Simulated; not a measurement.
# Bands by layer and vacuum level of monolayer T-SnSe2, strain +3 %, part 2 of 2

Wanted: the bands by layer, the work function or ionisation potential, and valence spectra of monolayer T-SnSe2, strain +3 %. Spin–orbit coupling is left out of the bands unless a step names it.

DFT, PBEsol, plane-wave PAW, scalar-relativistic; PAW set soft_1.

So far, gap on the k-mesh (eV): step 2 (the crystal that the slab is cut from) 0.647.

**4. Bands by layer**

The main run: bands along the zone's path, the projected DOS and the planar potential.

input.yaml

```yaml
crystal:
  lattice:
    - [3.9253300001, 0.0, 0.0]
    - [-1.962665, 3.3994354983, 0.0]
    - [0.0, 0.0, 18.055728]
  atoms:
    - { symbol: Se, position: [0.3333333333, 0.6666666667, 0.5852662606] }
    - { symbol: Sn, position: [0.0, 0.0, 0.5] }
    - { symbol: Se, position: [0.6666666667, 0.3333333333, 0.4147337394] }
kpoints:
  mp_grid: { grid: [12, 12, 1] }
scf:
  occupations: { method: fermi_dirac, width: 0.02 }
  n_extra_bands: 8
hamiltonian:
  xc: pbesol
  pseudopotentials: { kind: paw, paw: { folder: soft_1 }, xc_functional: pbe }
output:
  forces: true
  write_potential: true
  volumetric_format: []
  dos:
    projected: true
    de: 0.05
    e_range: [-30, 12]
    method: { smearing: { sigma: 0.12, scheme: gaussian } }
  eigenstates:
    kpoints:
      - [0.33333333, 0.33333333, 0.0]
      - [0.31666667, 0.31666667, 0.0]
      - [0.3, 0.3, 0.0]
      - [0.28333333, 0.28333333, 0.0]
      - [0.26666667, 0.26666667, 0.0]
      - [0.25, 0.25, 0.0]
      # [... 40 more points ...]
      - [0.36666667, 0.26666667, 0.0]
      - [0.35, 0.3, 0.0]
    e_range: [-8.0, 6.0]
    unfold:
      supercell_matrix: [[1, 0, 0], [0, 1, 0], [0, 0, 1]]
      layers:
        axis: 3
        edges: [0.193197, 0.43605, 0.46677, 0.53323, 0.56395, 0.806803]
```

The run is started by

```sh
> dft run input.yaml --threads 4 --pin off --max-ram 11264MiB --backend cpu --events-out ev --progress --plain --runs-dir out
```

Numbers of over 12 decimals in the logs are rounded to 6 here.

What it wrote:

```text
[...]
Crystal: 3 atoms, lattice volume = 240.934 Å³
Basis set: ecut = 420 eV, 4741 PW (Γ), exchange–correlation on 54×54×250 points (8 copies of the dense FFT grid, shifted against one another)
Bands: 31, of which v1, the nominal top of the filled ones, is band 23 counted from 1 (22 counted from 0)
Symmetry: 12 space group operations
[...]
k-points: 19 of 144
[...]
SCF iter   8: F=-16799.188943 eV  HF=-16799.188943 eV  |F-HF|=5.75e-9  |Δ(HF+E_count)|=   1.30e-7  Δρ=1.41e-6  dr2=3.41e-9  ethr=2.17e-10  ⟨swp⟩=17.2  Hψ=4764  notcnv=0
SCF 1 converged in 8 iterations: F = -16799.188943 eV  dr2 = 3.41e-9
[...]
SCF converged after 8 iterations
Free energy (F): -16799.188943 eV
[...]
Internal energy: -16799.188943 eV  (E = F + TS)
E sigma→0 (E₀):  -16799.188943 eV
Fermi energy:    -1.401004 eV
[...]
--- Forces (eV/Å), atoms counted from 1 ---
  atom   1  Se     0.00000000     0.00000000     0.04519665
  atom   2  Sn     0.00000000     0.00000000     0.00000000
  atom   3  Se    -0.00000000    -0.00000000    -0.04519665
  max |Σ_I F_I| component: 2.31e-18 eV/Å
--- Band table (eV; the first three rows and the last of 19) ---
  k-point 0: bands = [... 19 lower, -2.3797, -2.3797, -1.9806, -1.9806, -0.4467, 0.9834, 2.6329, 2.6329, ... 4 higher]
  k-point 1: bands = [... 19 lower, -2.6198, -2.5004, -2.2996, -1.8889, -0.0537, 1.4180, 2.5172, 2.7960, ... 4 higher]
  k-point 2: bands = [... 19 lower, -3.0410, -2.9573, -2.4272, -1.8477, 0.2742, 1.8546, 2.9735, 3.1984, ... 4 higher]
  k-point 18: bands = [... 19 lower, -5.2784, -4.8416, -2.3978, -2.3978, 0.1853, 3.7400, 3.7400, 4.7775, ... 4 higher]
```

It took 4.4 s on 4 threads of AMD EPYC 7B13 (Zen 3), shared host; peak memory 0.68 GiB; 16 s of CPU time.

Numbers from this step:

| Item | Value |
| --- | --- |
| free energy | -16799.1889 eV |
| Fermi energy | -1.401 eV |
| gap on the k-mesh | 0.8759 eV |
| share of occupied states in no projected shell | 0.0045 of the occupied states in the window |
| ionisation potential, upper face | 6.273 eV |
| upper vacuum level less the lowest empty level (Kohn–Sham affinity) | 5.397 eV |
| ionisation potential, lower face | 6.273 eV |

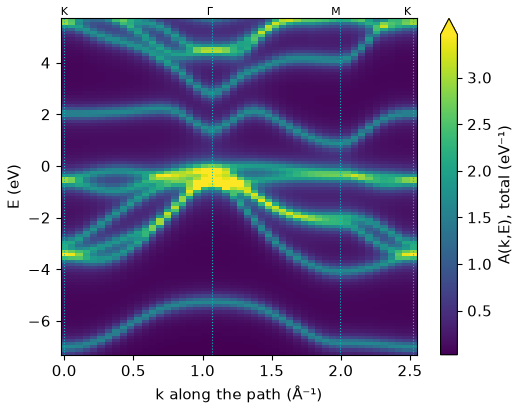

A(k,E), total over k along the path and E. Zero: valence-band maximum.

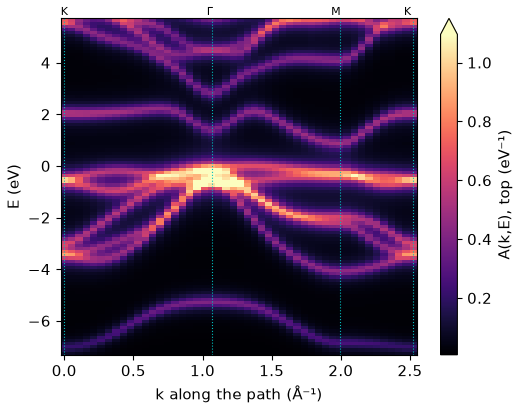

A(k,E), top over k along the path and E. Zero: valence-band maximum.

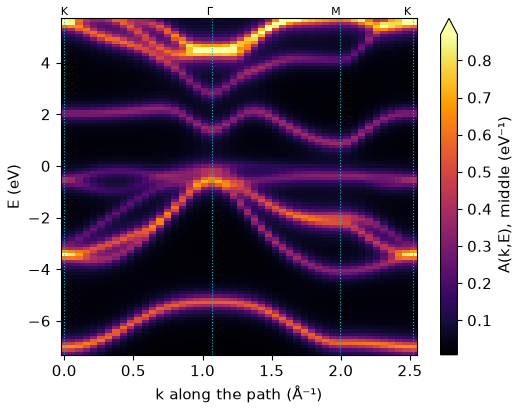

A(k,E), middle over k along the path and E. Zero: valence-band maximum.

Peaks of A(k,E) at the labelled points: for each region the eleven nearest the zero at most, each over 6 % of that point's highest, and the highest may be left out; weight and spread sum the levels within three half widths or 0.3 eV, so near peaks share levels. Peaks of the spectral function, the first 40 of 54 rows:

```csv
point,weight on,E (eV),A (1/eV),weight near the peak,rms spread of levels (eV)
K,total,-7.01,1.61,1,0
K,total,-3.43,3.48,3,0.206
K,total,-3.03,2.204,3,0.206
K,total,-0.55,3.223,2,0
K,total,2.03,1.627,1,0
K,total,5.59,3.194,2,0
K,top,-7.01,0.207,0.127,0
K,top,-3.41,0.893,0.826,0.213
K,top,-3.01,0.671,0.826,0.213
K,top,-0.55,1.075,0.669,0
K,top,2.03,0.559,0.345,0
K,top,5.59,0.799,0.5,0
K,middle,-7.01,0.654,0.409,0
K,middle,-3.43,0.878,0.603,0.136
K,middle,-0.55,0.421,0.259,0
K,middle,2.03,0.308,0.189,0
K,middle,5.59,1.065,0.668,0
Γ,total,-5.25,1.606,1,0
Γ,total,-0.55,4.898,5,0.226
Γ,total,-0.15,4.089,5,0.226
Γ,total,1.41,1.743,1,0
Γ,total,2.83,1.712,1,0
Γ,total,4.49,3.283,2,0
Γ,top,-5.25,0.406,0.253,0
Γ,top,-0.55,1.493,1.579,0.229
Γ,top,-0.15,1.34,1.579,0.229
Γ,top,1.41,0.398,0.223,0
Γ,top,2.83,0.39,0.227,0
Γ,top,4.49,0.578,0.345,0
Γ,middle,-5.25,0.551,0.345,0
Γ,middle,-0.55,0.676,0.621,0.214
Γ,middle,-0.17,0.449,0.621,0.214
Γ,middle,1.41,0.369,0.217,0
Γ,middle,2.83,0.307,0.175,0
Γ,middle,4.49,1.298,0.811,0
M,total,-6.85,1.611,1,0
M,total,-4.09,1.646,1,0
M,total,-2.17,2.297,2,0.134
M,total,-2.01,2.303,2,0.134
M,total,-0.33,2.742,2,0.09
```

The DOS has structure finer than the step of the table below, so its rows give means over 2 eV, whole bins alone (the curve runs from -22.8 to 7.07 eV). Peaks (eV: height): total -20.9: 40.3, -11.4: 6.24, -0.2: 6.50, 5.8: 5.05; Se 4p -2.0: 2.54, -0.2: 6.36, 2.1: 1.84, 5.5: 1.34; Se 4s -11.4: 5.63; Sn 5p -3.7: 0.732, -2.0: 0.754, 4.5: 1.53, 5.5: 2.49; Sn 5s -6.8: 1.39, -6.0: 0.516, 1.4: 0.382, 2.1: 0.931.

The DOS by E, zero at the valence-band maximum; means over each step; values in states/eV/cell:

```csv
E (eV),total,Se 4p,Se 4s,Sn 5p,Sn 5s,Sn 4d
-20,4.06,0.00750,0.00456,6.7e-4,5.6e-5,4.05
-18,0,0,0,0,0,0
-16,0,0,0,0,0,0
-14,0.0946,0.00358,0.0637,0.00439,0.0229,0
-12,1.91,0.0247,1.55,0.236,0.0857,0.00712
-10,0,0,2.2e-5,0,0,0
-8,0.0495,0.0168,0.00144,8.2e-6,0.0310,0
-6,0.950,0.319,0.130,0.00111,0.494,4.9e-4
-4,0.902,0.563,0.0337,0.292,0.00164,8.3e-4
-2,1.93,1.39,0.0487,0.453,0.0138,0.00184
0,2.21,2.11,0.00734,0.0445,0.0190,0.00658
2,0.964,0.589,0.00800,0.0266,0.309,3.6e-4
4,1.03,0.224,0.0785,0.642,0.00361,9.6e-5
6,3.12,0.612,0.0539,1.01,0.00371,1.1e-4
```

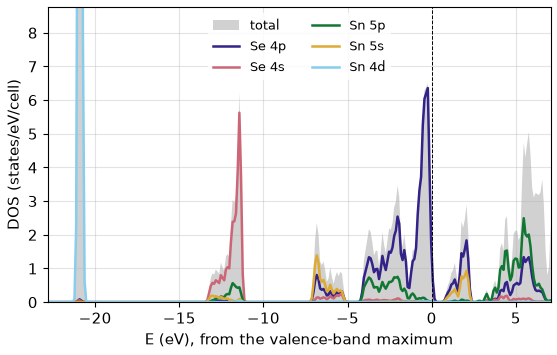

DOS, plotted against E. The peaks of deep states run off the scale.

Simulated valence spectra by photon energy, shown to 13 eV, since a deeper line would dwarf them at some energies; the 100 % can be that line's tail at the edge; this run's widths, added to any smearing of the DOS itself: Gaussian 0.6 eV, Lorentzian 0.2 eV plus 0.08 an eV of depth. The intensity by binding energy, zero at the valence-band maximum; values in % of the maximum within 13 eV:

```csv
binding energy (eV),21.2 eV,40.8 eV,1486.7 eV,5950 eV,9251.7 eV
-1,3.18,4.27,4.25,3.53,2.69
0,60.6,61.0,60.8,50.2,36.7
1,53.8,54.9,55.7,48.1,36.0
2,46.2,48.9,51.5,49.1,38.5
3,31.2,34.4,36.9,36.6,29.3
4,18.5,21.6,23.7,24.4,20.0
5,5.07,8.81,12.3,16.6,15.9
6,7.15,13.3,21.8,33.7,33.8
7,6.50,12.6,20.1,30.9,31.2
8,1.36,5.52,7.31,9.29,8.93
9,0.571,5.48,7.31,9.05,8.57
10,0.347,7.73,12.4,17.7,17.2
11,-,18.1,38.9,64.7,64.5
12,-,24.4,53.5,90.0,89.8
```

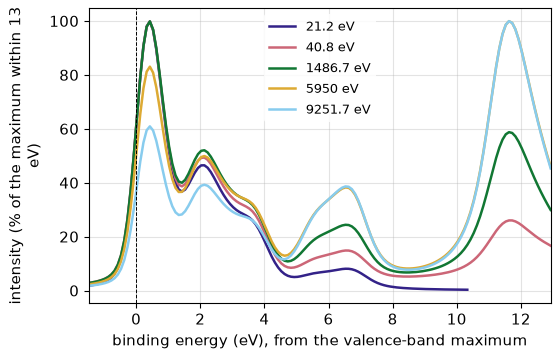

Intensity, plotted against binding energy.

Maxima picked by a test of local sharpness, so broad peaks and shoulders can be missing; peaks within 0.45 eV of a curve's cut are left out. Valence peaks, by row:

```csv
photon energy (eV),binding energy (eV),height (% of the maximum within 13 eV),main shell,its share (%)
21.2,6.553,8.103,Se 4p,98.4
21.2,2.103,46.57,Se 4p,91.13
21.2,0.4034,100,Se 4p,99.21
40.8,20.9,525.3,Sn 4d,99.93
40.8,11.65,26.07,Se 4s,62.61
40.8,6.553,14.87,Se 4p,51.62
40.8,2.103,49.42,Se 4p,82.6
40.8,0.4034,100,Se 4p,95.42
1487,20.9,419.9,Sn 4d,99.83
1487,11.65,58.81,Se 4s,83.75
1487,6.553,24.42,Sn 5s,42.39
1487,2.103,52.12,Se 4p,78.07
1487,0.4034,100,Se 4p,95.1
5950,20.9,177.8,Sn 4d,99.38
5950,11.65,100,Se 4s,91.17
5950,6.553,38.3,Sn 5s,60.2
5950,2.103,49.94,Se 4p,66.86
5950,0.4034,83.12,Se 4p,93.88
9252,20.9,99.92,Sn 4d,98.92
9252,11.65,100,Se 4s,92.53
9252,6.553,38.68,Sn 5s,65.81
9252,2.103,39.26,Se 4p,61.56
9252,0.4034,60.93,Se 4p,92.71
```

From the valence-band maximum. The planar mean, electrostatic potential by z:

```csv
z (Å),"planar mean, electrostatic potential (eV)"
0,6.27
1,6.27
2,6.27
3,6.27
4,6.27
5,6.25
6,5.78
7,0.235
8,-2.81
9,-3.74
10,-3.12
11,0.0319
12,5.70
13,6.24
14,6.27
15,6.27
16,6.27
17,6.27
```

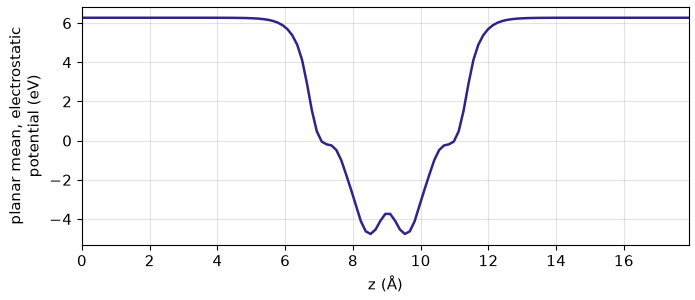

Planar mean, electrostatic potential against z.

Shapes are the site's partial DOS without matrix elements, which overweights lines from ligand s bands. Intensity against emission energy less the core level's binding energy, zero at the valence-band maximum; read off at these points; values in % of the unpolarised maximum:

```csv
emission energy less the core level's binding energy (eV),Se K-beta valence,"Se K-beta valence, E along x","Se K-beta valence, E along y","Se K-beta valence, E along z",Se L3-N1
-22.0,0.820,0.808,0.808,0.845,1.41
-20.0,0.995,0.980,0.980,1.02,2.07
-18.0,1.13,1.10,1.10,1.17,3.25
-16.0,1.48,1.44,1.44,1.57,7.01
-14.0,2.26,2.15,2.15,2.47,25.1
-12.0,3.42,3.33,3.33,3.61,95.7
-10.0,5.01,5.16,5.16,4.70,32.9
-8.0,10.7,11.6,11.6,8.91,10.2
-6.0,22.1,22.6,22.6,20.9,13.1
-4.0,44.7,46.5,46.5,41.0,7.27
-2.0,83.3,81.4,81.4,87.1,6.49
-0.9,99.4,89.6,89.6,119,3.78
-0.7,99.9,88.9,88.9,122,3.41
-0.6,99.5,88.0,88.0,122,3.23
0.0,85.4,74.4,74.4,107,2.24
```

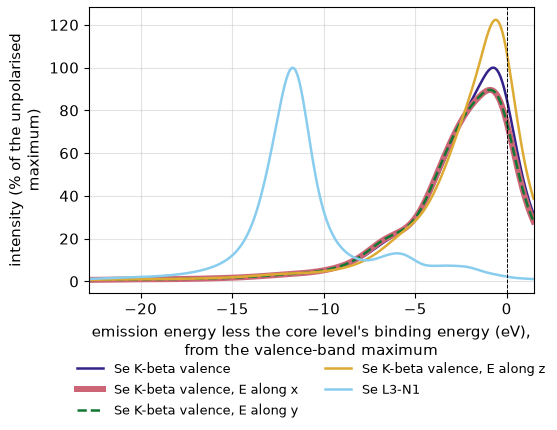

Intensity, plotted against emission energy less the core level's binding energy.

Window up to 7.1 eV. Shell moments, by row:

```csv
element,shell,occupied states an atom,centre of occupied part (eV),rms width of occupied part (eV),centre up to the window's top (eV),rms width up to the window's top (eV)
Se,4s,1.841,-10.99,2.548,-9.878,4.716
Se,4p,4.414,-1.911,2.125,-0.4826,3.236
Sn,5s,1.308,-7.269,2.529,-4.212,4.781
Sn,5p,2.063,-4.803,4.051,1.352,5.466
Sn,4d,9.998,-20.85,0.9401,-20.85,0.9757
```

Recipe: projected DOS times atomic cross section and asymmetry factor (unpolarised light, 54.7° from the beam), occupied states only, Fermi edge at 300 K, a Lorentzian width of 0.2 eV growing by 0.08 eV per eV of binding energy, and a resolution of 0.6 eV. Each atom is damped by exp[−depth/(λ cos θ)], θ = 60° from the normal, λ from the universal curve. Curves are cut 10 eV under the photon energy, above any shell that the free atom's threshold puts out of reach, or at the lower edge of the window: 10.4 eV at 21.2 eV, 22.9 eV at 40.8 eV, 22.9 eV at 1486.7 eV, 22.9 eV at 5950 eV and 22.9 eV at 9251.7 eV. Matrix elements of the solid and inelastic losses aren't modelled, nor non-dipole terms, which matter above 3 keV.

How the area divides among the shells (%):

```csv
shell,21.2 eV,40.8 eV,1486.7 eV,5950 eV,9251.7 eV
Se 4s,0.0,2.5,8.5,24.4,33.4
Se 4p,94.8,11.8,13.1,16.8,16.4
Sn 5s,0.1,0.5,1.7,5.9,8.8
Sn 5p,5.1,1.2,1.6,3.6,4.2
Sn 4d,0.0,84.0,75.1,49.3,37.2
```

Regions along c: top from 10.2 to 14.6 Å, middle from 8.4 to 9.6 Å.

States with weight above 0.08 nearest the zero at K of the zone, within the window kept, -7.0 to 5.7 eV (levels that the program groups as degenerate share a row):

```csv
E (eV),"weight, total","weight, top","weight, middle"
-7.01,1.00,0.13,0.41
-3.43,2.00,0.50,0.54
-2.99,1.00,0.33,0.07
-0.55,2.00,0.67,0.26
2.03,1.00,0.34,0.19
5.59,2.00,0.50,0.67
```

States with weight above 0.08 nearest the zero at Γ of the zone, within the window kept, -7.0 to 5.7 eV (levels that the program groups as degenerate share a row):

```csv
E (eV),"weight, total","weight, top","weight, middle"
-5.26,1.00,0.25,0.34
-0.68,1.00,0.31,0.13
-0.53,2.00,0.60,0.29
-0.13,2.00,0.67,0.20
1.40,1.00,0.22,0.22
2.83,1.00,0.23,0.17
4.48,2.00,0.34,0.81
```

States with weight above 0.08 nearest the zero at M of the zone, within the window kept, -7.0 to 5.7 eV (levels that the program groups as degenerate share a row):

```csv
E (eV),"weight, total","weight, top","weight, middle"
-6.86,1.00,0.16,0.37
-4.09,1.00,0.28,0.20
-2.23,1.00,0.24,0.24
-1.96,1.00,0.29,0.22
-0.42,1.00,0.31,0.17
-0.24,1.00,0.38,0.04
0.88,1.00,0.29,0.23
4.10,1.00,0.27,0.14
```

The largest force component on a free atom is 0.045 eV/Å, a little over the usual target of 0.03 eV/Å.

**5. Outcome**

* ionisation potential: 6.27 eV
* electron affinity (Kohn–Sham): 5.40 eV

The valence top of monolayer T-SnSe2, strain +3 % lies 6.27 eV below the vacuum and the lowest empty level 5.40 eV. The gap on the path is indirect, from a point between Γ and M to M. The scalar-relativistic gap is 0.23 eV wider than in the crystal as given, the usual direction, since the bands that disperse along the stacking narrow in few sheets; relaxation of the sheet may add to it. At 21.2 eV the valence spectrum has its highest listed peaks within 9.95 eV at 0.4 eV (Se 4p) and 2.1 eV (Se 4p). At 1486.7 eV the valence spectrum has its highest listed peaks within 13 eV at 0.4 eV (Se 4p), 2.1 eV (Se 4p) and 11.7 eV (Se 4s), and the deeper Sn 4d line at 20.9 eV is higher still (without the spin–orbit splitting that a measurement shows). The shell named is the one with most of the intensity, cross sections included, not always the one with most states there. In the main run, from 1486.7 eV towards hard X-rays the Se 4s share grows by 25 points, as its cross section falls more slowly with photon energy than those of the shells it gains on. The strain counts from the parent's lattice, not from this functional's own. Semilocal functionals put filled localised shells such as Sn 4d too near the top of the filled states. Spin–orbit coupling is left out, which matters for the heavy atoms here. The affinity uses the Kohn–Sham gap, which is too small, so the true affinity is lower and the true ionisation potential usually higher.

[Logs are printed without paths, hosts, clocks, repeated set-up lines and the standing remarks that a program may print on its own settings, such as how far it seeks lower states.]

[Hosts, paths, dates, database ids (printed as entryN), source tags and the programs' standing remarks are cut or masked in the printed files.]

[Maps of the electrostatic potential energy from the program leave out the sawtooth potential of an applied field or a dipole correction, so their vacuum need not be flat; work functions include it.]
